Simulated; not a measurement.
# ZrNH+ (quartet): correlated methods under varied settings at a displaced geometry (v2)

What do other methods and options give for ZrNH+ (quartet) at this geometry, and how long do they take?

Method: the settings change from run to run; program: unnamed code, Gaussian basis.

26 further runs of the same task are left out: 8 for a known fault of the program, 8 that didn't finish, 10 set aside as unsound or not needed. Runs told in other sessions of the task aren't counted.

### Step 1. The system

The geometry is a PBE0/def2-TZVP stationary point (not a proven minimum) with its atoms shifted at random (size 0.100 Å). No spin-orbit coupling is included. Elements past krypton take def2 core potentials.

3 atoms, charge 1, spin multiplicity 4.

Atoms are counted from 1 here; the program's logs count them from 0.

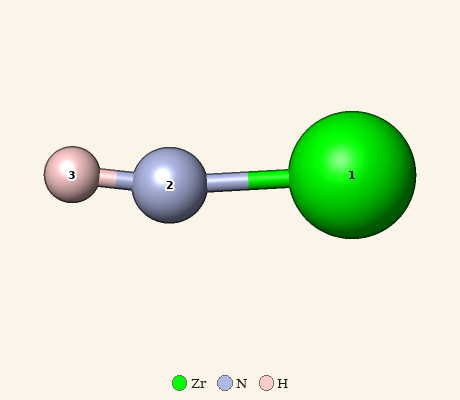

The geometry (zirconium green, nitrogen light blue, hydrogen pink); atoms are numbered from 1 in the order of the file.

### Step 2. BCCD(T) on ROHF/def2-mTZVP

File in.yaml:

```yaml
crystal:
  periodic: [false, false, false]
  atoms:
    - {symbol: Zr, position_ang: [0.084376, 0.005225, 1.621336]}
    - {symbol: N, position_ang: [-0.080498, 0.013599, -0.296896]}
    - {symbol: H, position_ang: [-0.003878, -0.018825, -1.324440]}
basis:
  gaussian: {orbitals: def2-mTZVP}
total_charge: 1
magnetization: {spin_polarized: false, initial_magnetization: 3}
correlation: {method: bccd_t, electrons: outside_noble_gas}
output: {forces: true}
```

On the command line:

```sh
$ dft run in.yaml --threads 1 --pin off --events-out ev --progress --plain --max-ram 2393MiB
```

The log of the run (excerpt; [...] marks lines left out):

```text
Functional definition: HF
  name "HF"
  cite "Fock, Z. Phys. 61, 126 (1930) doi:10.1007/BF01340294"
  parent pbe
[...]
579 factors; integrals over basis functions are off by at most 1.1e-3 eV
[...]
mean field -2755.69082932 eV, -101.2697701030 hartree, gradient 7.8e-10 eV, S^2 3.750000; 38 other end points of the search recorded, 0 dependent functions left out
[...]
determinant -2755.69082932 eV, -101.2697701030 hartree, with singles and doubles -2760.83741910 eV, -101.4589037889 hartree
determinant -2755.68546776 eV, -101.2695730696 hartree, with singles and doubles -2760.83349123 eV, -101.4587594426 hartree
determinant -2755.67362196 eV, -101.2691377445 hartree, with singles and doubles -2760.82161829 eV, -101.4583231201 hartree
determinant -2755.66758419 eV, -101.2689158606 hartree, with singles and doubles -2760.81700385 eV, -101.4581535426 hartree
determinant -2755.06509731 eV, -101.2467748760 hartree, with singles and doubles -2760.16408772 eV, -101.4341593172 hartree
determinant -2755.05874071 eV, -101.2465412754 hartree, with singles and doubles -2760.15919092 eV, -101.4339793631 hartree
determinant -2754.80843639 eV, -101.2373427611 hartree, with singles and doubles -2759.82228172 eV, -101.4215981786 hartree
determinant -2754.79347650 eV, -101.2367929954 hartree, with singles and doubles -2759.80787415 eV, -101.4210687102 hartree
[...]
determinant -2753.31260444 eV, -101.1823719508 hartree, with singles and doubles -2758.51240578 eV, -101.3734611257 hartree
determinant -2752.32931618 eV, -101.1462367737 hartree, with singles and doubles -2757.05828742 eV, -101.3200232614 hartree
determinant -2755.69082932 eV, -101.2697701030 hartree, with singles and doubles -2760.85152638 eV, -101.4594222221 hartree
determinant -2755.68546776 eV, -101.2695730696 hartree, with singles and doubles -2760.84755065 eV, -101.4592761165 hartree
determinant -2755.67362196 eV, -101.2691377445 hartree, with singles and doubles -2760.83722282 eV, -101.4588965761 hartree
determinant -2755.66758419 eV, -101.2689158606 hartree, with singles and doubles -2760.83265923 eV, -101.4587288670 hartree
5 core orbitals not correlated: weight in the atoms' cores, before any rotation towards them, 0.982 or more for the frozen orbitals, at most 0.013 for the correlated occupied ones
reference -2755.69082932 eV, -101.2697701030 hartree; 6, 3 occupied and 44, 47 virtual orbitals, 579 factors
second order -4.71761551 eV of doubles, -0.05867277 eV of singles
cycle   1  -5.12946095 eV  change    3.1e-2 eV  update   1.6e-2
[...]
cycle  10  -5.13518073 eV  change  -1.7e-10 eV  update  7.7e-10
perturbative correction -0.24406262 eV, -0.0089691360 hartree
[...]
Total energy: -2761.07007267 eV, -101.4674536501 hartree
Atom 0 at     0.084376     0.005225     1.621336 Å, force     0.061261     0.007229     1.408238 eV/Å
Atom 1 at    -0.080498     0.013599    -0.296896 Å, force     0.063437    -0.037747    -1.583962 eV/Å
Atom 2 at    -0.003878    -0.018825    -1.324440 Å, force    -0.124698     0.030518     0.175724 eV/Å
Dipole moment:     0.093088    -0.014468     0.427939 e Å
```

It took 48 s on 1 thread of Arm Neoverse V2, shared host; peak memory 0.35 GiB.

From the report: correlation -5.3792 eV; largest double amplitude 0.06.

### Step 3. HF (UHF)/def2-SVP

File in.yaml:

```yaml
crystal:
  periodic: [false, false, false]
  atoms:
    - {symbol: Zr, position_ang: [0.084376, 0.005225, 1.621336]}
    - {symbol: N, position_ang: [-0.080498, 0.013599, -0.296896]}
    - {symbol: H, position_ang: [-0.003878, -0.018825, -1.324440]}
basis:
  gaussian: {orbitals: def2-SVP, point_charges: [{charge: -0.50, position_ang: [3.922, -0.291, -0.565]}]}
total_charge: 1
magnetization: {spin_polarized: true, initial_magnetization: 3}
hamiltonian: {xc: hf}
accuracy: high
scf: {lower_state_search: full}
output: {orbitals: {seedname: orbitals}}
```

The command is unchanged.

The log of the run (excerpt; [...] marks lines left out):

```text
Functional definition: HF
  name "HF"
  cite "Fock, Z. Phys. 61, 126 (1930) doi:10.1007/BF01340294"
  parent pbe
[...]
1004 factors; integrals over basis functions are off by at most 3.2e-9 eV
[...]
mean field -2755.70752791 eV, -101.2703837652 hartree, gradient 1.7e-8 eV, S^2 3.757980; 12 other end points of the search recorded, 0 dependent functions left out
reference -2755.70752791 eV, -101.2703837652 hartree; 11, 8 occupied and 39, 42 virtual orbitals, 1004 factors
Total energy: -2755.70752791 eV, -101.2703837652 hartree
```

Run time: 8.5 s. Hardware: 1 thread of Arm Neoverse V2, shared host.

From the report: ⟨S²⟩ of the determinant 3.758 (pure quartet: 3.75).

### Step 4. CCSD on UHF/def2-mTZVP

File in.yaml:

```yaml
crystal:
  periodic: [false, false, false]
  atoms:
    - {symbol: Zr, position_ang: [0.084376, 0.005225, 1.621336]}
    - {symbol: N, position_ang: [-0.080498, 0.013599, -0.296896]}
    - {symbol: H, position_ang: [-0.003878, -0.018825, -1.324440]}
basis:
  gaussian: {orbitals: def2-mTZVP}
total_charge: 1
magnetization: {spin_polarized: true, initial_magnetization: 3}
correlation: {method: ccsd, electrons: valence}
```

Launched as before.

The log of the run (excerpt; [...] marks lines left out):

```text
Functional definition: HF
  name "HF"
  cite "Fock, Z. Phys. 61, 126 (1930) doi:10.1007/BF01340294"
  parent pbe
[...]
579 factors; integrals over basis functions are off by at most 1.1e-3 eV
[...]
mean field -2755.80658722 eV, -101.2740241275 hartree, gradient 2.0e-10 eV, S^2 3.756670; 49 other end points of the search recorded, 0 dependent functions left out
determinant -2755.80658722 eV, -101.2740241275 hartree, with singles and doubles -2764.87552969 eV, -101.6073016163 hartree
determinant -2755.80199730 eV, -101.2738554510 hartree, with singles and doubles -2764.87115342 eV, -101.6071407910 hartree
determinant -2755.78752634 eV, -101.2733236532 hartree, with singles and doubles -2764.86778816 eV, -101.6070171202 hartree
determinant -2755.78220521 eV, -101.2731281051 hartree, with singles and doubles -2764.86303633 eV, -101.6068424935 hartree
[...]
determinant -2752.31348864 eV, -101.1456551225 hartree, with singles and doubles -2760.13075266 eV, -101.4329342764 hartree
determinant -2755.80658722 eV, -101.2740241275 hartree, with singles and doubles -2764.87951034 eV, -101.6074479022 hartree
determinant -2755.80199730 eV, -101.2738554510 hartree, with singles and doubles -2764.87519648 eV, -101.6072893710 hartree
determinant -2755.78752634 eV, -101.2733236532 hartree, with singles and doubles -2764.87037103 eV, -101.6071120387 hartree
determinant -2755.78220521 eV, -101.2731281051 hartree, with singles and doubles -2764.86564358 eV, -101.6069383082 hartree
1 core orbitals not correlated: weight in the atoms' cores, before any rotation towards them, 1.000 or more for the frozen orbitals, at most 0.000 for the correlated occupied ones
reference -2755.80658722 eV, -101.2740241275 hartree; 10, 7 occupied and 44, 47 virtual orbitals, 579 factors
second order -8.54182193 eV of doubles, -0.00000000 eV of singles
cycle   1  -9.07292675 eV  change   -3.6e-6 eV  update   5.4e-6
Total energy: -2764.87951397 eV, -101.6074480358 hartree
```

Run time: 70 s. Hardware: 1 thread of Arm Neoverse V2, shared host; peak memory 0.25 GiB.

From the report: ⟨S²⟩ of the determinant 3.757 (pure quartet: 3.75); correlation -9.0729 eV; T1 0.027; largest double amplitude 0.06.

### Step 5. All runs side by side

```
                                    level         correlated  functions  energy (eV)   time
               BCCD(T) on ROHF/def2-mTZVP  outside noble gas         55   -2761.0701   48 s
HF (UHF)/def2-SVP (beside a point charge)                            50   -2755.7075  8.5 s
                   CCSD on UHF/def2-mTZVP            valence         55   -2764.8795   70 s
```

### Step 6. Outcome

```
quantity                                             value
    runs                                                 3
quickest  HF (UHF)/def2-SVP (beside a point charge), 8.5 s
 slowest                      CCSD on UHF/def2-mTZVP, 70 s
```

What this shows: Total energies in different bases, with other cores or another treatment of relativity can't be set against each other. CCSD on UHF/def2-mTZVP took 8 times as long as HF (UHF)/def2-SVP (beside a point charge); the jobs differ in more than the method.
